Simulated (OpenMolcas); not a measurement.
## Nb³⁺: multiconfigurational calculation

Nb³⁺. Computed at this level: state-averaged SS-CASPT2, IPEA shift 0.25, real shift 0.2 hartree, closed shells 4s 4p correlated, active space 2 electrons in the shell 4d, basis ANO-R3, X2C scalar Hamiltonian, spin-orbit coupling by RASSI with atomic mean-field integrals (OpenMolcas).

**Input file**
```
&GATEWAY
Coord
1

Nb 0.0 0.0 0.0
Basis=ANO-R3
Group=XYZ
NoMove
AngMom=0.0 0.0 0.0
AMFI
&SEWARD
&RASSCF
FileOrb=start.orb
Symmetry=1
Spin=3
nActEl=2 0 0
Inactive=9 9
Ras2=5 0
CIRoot=10 10 1
SDav=10
CIMx=300
Iter=120 100
PrWF=0.3
OrbListing=Nothing
MaxOrb=0
Atom
>>> COPY $Project.JobIph JOB001
&RASSCF
FileOrb=start.orb
Symmetry=1
Spin=1
nActEl=2 0 0
Inactive=9 9
Ras2=5 0
CIRoot=15 15 1
SDav=15
CIMx=300
Iter=120 100
PrWF=0.3
OrbListing=Nothing
MaxOrb=0
Atom
>>> COPY $Project.JobIph JOB002
&RASSI
NrOfJobIphs=2 10 15
1 2 3 4 5 6 7 8 9 10
1 2 3 4 5 6 7 8 9 10 11 12 13 14 15
IphNames
JOB001
JOB002
EJob
SpinOrbit
DIPRint=1.0
SOCoupling=1000.0
Subsets=2
MEES
Property=10
'ANGMOM' 1 'ANGMOM' 2 'ANGMOM' 3 'MLTPL  1' 1 'MLTPL  1' 2 'MLTPL  1' 3
'AMFI' 1 'AMFI' 2 'AMFI' 3 'MLTPL  2' 6
SOProperty=3
'ANGMOM' 1 'ANGMOM' 2 'ANGMOM' 3
>>> COPY JOB001 $Project.JobIph
&CASPT2
Multistate=10 1 2 3 4 5 6 7 8 9 10
Frozen=8 6
IPEA=0.25
Shift=0.2
MaxIter=60
WThr=0.0 0.3 0.05
PrWF=0.5
NoMix
>>> COPY JOB002 $Project.JobIph
&CASPT2
Multistate=15 1 2 3 4 5 6 7 8 9 10 11 12 13 14 15
Frozen=8 6
IPEA=0.25
Shift=0.2
MaxIter=60
WThr=0.0 0.3 0.05
PrWF=0.5
NoMix
```

The file start.orb holds starting orbitals from an earlier step. A driver script formed the levels outside the program, from RASSI's spin-orbit matrix and the CASPT2 energies (for multi-state variants, the effective Hamiltonian), averaged over the components of each term or state. The log and the time are those of the CASPT2 step.

Hardware: 1 CPU thread, shared host.

Run as:
```bash
OMP_NUM_THREADS=1 MOLCAS_MEM=1689 MOLCAS_PROJECT=a pymolcas a.inp > a.log  # once for each step of the input, in one work folder
```

**Output (extracts)**
```
--- CASPT2 ---
Orbital specifications:
      -----------------------

      Symmetry species                           1   2
                                                ag  au
      Frozen orbitals                            8   6
      Inactive orbitals                          1   3
      Active orbitals                            5   0
      Secondary orbitals                        42  41
      Deleted orbitals                           0   0
      Number of basis functions                 56  50
Type of calculation                        MS-CASPT2
      Fock operator                              state-specific
      IPEA shift                                 0.25
      Real shift                                 0.20
      Imaginary shift                            0.00
      The input orbitals will be transformed to quasi-canonical
Reference energy:       -3815.6770230199
      E2 (Non-variational):      -0.2794640037
      Shift correction:          -0.0098659695
      E2 (Variational):          -0.2893299733
      Total energy:           -3815.9663529932
      Residual norm:              0.0000006765
      Reference weight:           0.95299
      Contributions to the CASPT2 correlation energy
      Active & Virtual Only:         -0.0051212487
      One Inactive Excited:          -0.0983371880
      Two Inactive Excited:          -0.1760055670
Reference energy:       -3815.6770230199
      E2 (Non-variational):      -0.2805139315
      Shift correction:          -0.0099728809
      E2 (Variational):          -0.2904868124
      Total energy:           -3815.9675098323
      Residual norm:              0.0000009305
      Reference weight:           0.95250
      Contributions to the CASPT2 correlation energy
      Active & Virtual Only:         -0.0052665080
      One Inactive Excited:          -0.0989611633
      Two Inactive Excited:          -0.1762862602
::    CASPT2 Root  1     Total energy:  -3815.96635299
::    CASPT2 Root  2     Total energy:  -3815.96750983
::    CASPT2 Root  3     Total energy:  -3815.96685588
::    CASPT2 Root  4     Total energy:  -3815.96669997
::    CASPT2 Root  5     Total energy:  -3815.96638883
::    CASPT2 Root  6     Total energy:  -3815.96652524
::    CASPT2 Root  7     Total energy:  -3815.96735737
::    CASPT2 Root  8     Total energy:  -3815.92304114
::    CASPT2 Root  9     Total energy:  -3815.92304113
::    CASPT2 Root 10     Total energy:  -3815.92304114
::    MS-CASPT2 Root  1     Total energy:  -3815.96797096
::    MS-CASPT2 Root  2     Total energy:  -3815.96751297
::    MS-CASPT2 Root  3     Total energy:  -3815.96695476
::    MS-CASPT2 Root  4     Total energy:  -3815.96668767
::    MS-CASPT2 Root  5     Total energy:  -3815.96659451
::    MS-CASPT2 Root  6     Total energy:  -3815.96618238
::    MS-CASPT2 Root  7     Total energy:  -3815.96581643
::    MS-CASPT2 Root  8     Total energy:  -3815.92303624
::    MS-CASPT2 Root  9     Total energy:  -3815.92303515
::    MS-CASPT2 Root 10     Total energy:  -3815.92302246
--- CASPT2 ---
Orbital specifications:
      -----------------------

      Symmetry species                           1   2
                                                ag  au
      Frozen orbitals                            8   6
      Inactive orbitals                          1   3
      Active orbitals                            5   0
      Secondary orbitals                        42  41
      Deleted orbitals                           0   0
      Number of basis functions                 56  50
Type of calculation                        MS-CASPT2
      Fock operator                              state-specific
      IPEA shift                                 0.25
      Real shift                                 0.20
      Imaginary shift                            0.00
      The input orbitals will be transformed to quasi-canonical
Reference energy:       -3815.6313944507
      E2 (Non-variational):      -0.2933283060
      Shift correction:          -0.0116817652
      E2 (Variational):          -0.3050100711
      Total energy:           -3815.9364045218
      Residual norm:              0.0000000590
      Reference weight:           0.94481
      Contributions to the CASPT2 correlation energy
      Active & Virtual Only:         -0.0170121949
      One Inactive Excited:          -0.0955922833
      Two Inactive Excited:          -0.1807238278
Reference energy:       -3815.6313944507
      E2 (Non-variational):      -0.2932917452
      Shift correction:          -0.0116774329
      E2 (Variational):          -0.3049691781
      Total energy:           -3815.9363636288
      Residual norm:              0.0000000589
      Reference weight:           0.94483
      Contributions to the CASPT2 correlation energy
      Active & Virtual Only:         -0.0170121280
      One Inactive Excited:          -0.0955455016
      Two Inactive Excited:          -0.1807341156
::    CASPT2 Root  1     Total energy:  -3815.93640452
::    CASPT2 Root  2     Total energy:  -3815.93636363
::    CASPT2 Root  3     Total energy:  -3815.93636563
::    CASPT2 Root  4     Total energy:  -3815.93640842
::    CASPT2 Root  5     Total energy:  -3815.93639412
::    CASPT2 Root  6     Total energy:  -3815.91003331
::    CASPT2 Root  7     Total energy:  -3815.91036817
::    CASPT2 Root  8     Total energy:  -3815.90956150
::    CASPT2 Root  9     Total energy:  -3815.90953456
::    CASPT2 Root 10     Total energy:  -3815.90901567
::    CASPT2 Root 11     Total energy:  -3815.91057816
::    CASPT2 Root 12     Total energy:  -3815.90956332
::    CASPT2 Root 13     Total energy:  -3815.91034984
::    CASPT2 Root 14     Total energy:  -3815.90843534
::    CASPT2 Root 15     Total energy:  -3815.83025075
::    MS-CASPT2 Root  1     Total energy:  -3815.93646512
::    MS-CASPT2 Root  2     Total energy:  -3815.93642623
::    MS-CASPT2 Root  3     Total energy:  -3815.93640596
::    MS-CASPT2 Root  4     Total energy:  -3815.93638577
::    MS-CASPT2 Root  5     Total energy:  -3815.93636864
::    MS-CASPT2 Root  6     Total energy:  -3815.91079891
::    MS-CASPT2 Root  7     Total energy:  -3815.91060062
::    MS-CASPT2 Root  8     Total energy:  -3815.91047903
::    MS-CASPT2 Root  9     Total energy:  -3815.91045653
::    MS-CASPT2 Root 10     Total energy:  -3815.90967836
::    MS-CASPT2 Root 11     Total energy:  -3815.90930393
::    MS-CASPT2 Root 12     Total energy:  -3815.90897499
::    MS-CASPT2 Root 13     Total energy:  -3815.90874402
::    MS-CASPT2 Root 14     Total energy:  -3815.90829237
::    MS-CASPT2 Root 15     Total energy:  -3815.83024647
```

**Spin-orbit levels, grouped by J and assigned**

| Configuration | Level | E (cm⁻¹) | LS purity (%) | Landé g |
| --- | --- | --- | --- | --- |
| 4d² | ³F₂ | 0 | 99 | 0.671 |
| 4d² | ³F₃ | 1,074 | 100 | 1.084 |
| 4d² | ³F₄ | 2,312 | 100 | 1.250 |
| 4d² | ¹D₂ | 7,943 | 92 | 1.029 |
| 4d² | ³P₀ | 10,250 | 99 | – |
| 4d² | ³P₁ | 10,680 | 100 | 1.501 |
| 4d² | ³P₂ | 11,560 | 93 | 1.467 |
| 4d² | ¹G₄ | 13,960 | 100 | 1.001 |
| 4d² | ¹S₀ | 31,480 | 99 | – |

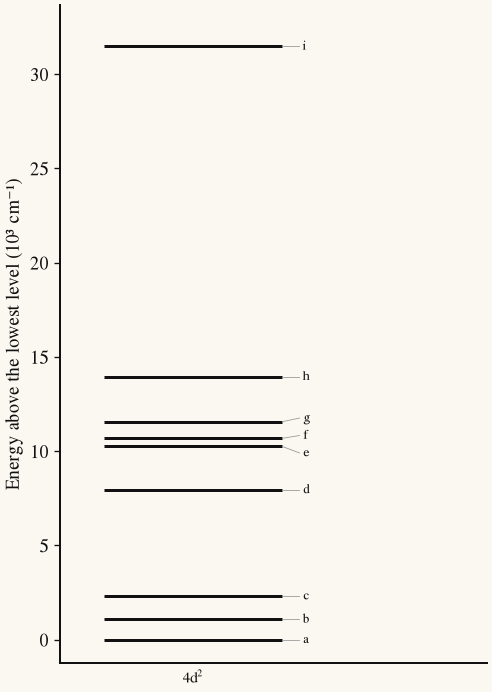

*The lowest computed levels of Nb³⁺, 9 of them lettered.*

a: 4d² ³F₂ at 0; b: 4d² ³F₃ at 1,070 cm⁻¹; c: 4d² ³F₄ at 2,310 cm⁻¹; d: 4d² ¹D₂ at 7,940 cm⁻¹; e: 4d² ³P₀ at 10,200 cm⁻¹; f: 4d² ³P₁ at 10,700 cm⁻¹; g: 4d² ³P₂ at 11,600 cm⁻¹; h: 4d² ¹G₄ at 14,000 cm⁻¹; i: 4d² ¹S₀ at 31,500 cm⁻¹.

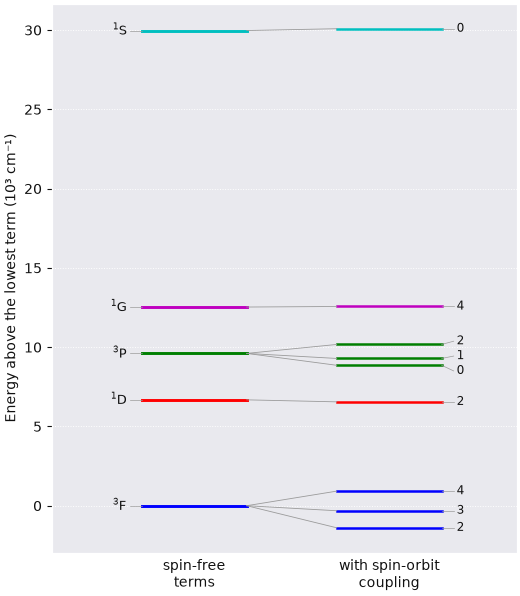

*Terms of Nb³⁺ (niobium, Z = 41) without and with spin-orbit coupling; numbers at the right are J.*

³F (at 0) splits over 2,310 cm⁻¹ into J = 2, 3, 4 from the bottom up (normal); ¹D (at 6,680 cm⁻¹) gives the one level J = 2; ³P (at 9,610 cm⁻¹) splits over 1,310 cm⁻¹ into J = 0, 1, 2 from the bottom up (normal); ¹G (at 12,500 cm⁻¹) gives the one level J = 4; ¹S (at 30,000 cm⁻¹) gives the one level J = 0. The ground level lies 1,390 cm⁻¹ below the lowest term.

**Key numbers**

- outcome: converged; degenerate states are split by up to 470 cm⁻¹
- lowest level: 4d² ³F₂
- first excited level: 4d² ³F₃, 1,074 cm⁻¹
- energy of the lowest spin-free term: −3815.96681 hartree
- energy of the lowest spin-orbit level: −3815.97316 hartree
- CASPT2 correlation energy: −0.2898 hartree
- largest spread among components of a term: 470.3 cm⁻¹
- lowest reference weight: 0.939
- wall time: 11 s

**Notes**

The components of ¹G, which symmetry makes degenerate, are split by 470 cm⁻¹ in CASPT2, and those of 1 more by over 50 cm⁻¹. This is an artefact; the levels of such states rest on averages and are uncertain by about as much. The run is of multi-state type; this report uses its single-state energies. Limits: only configurations of the active space are included.
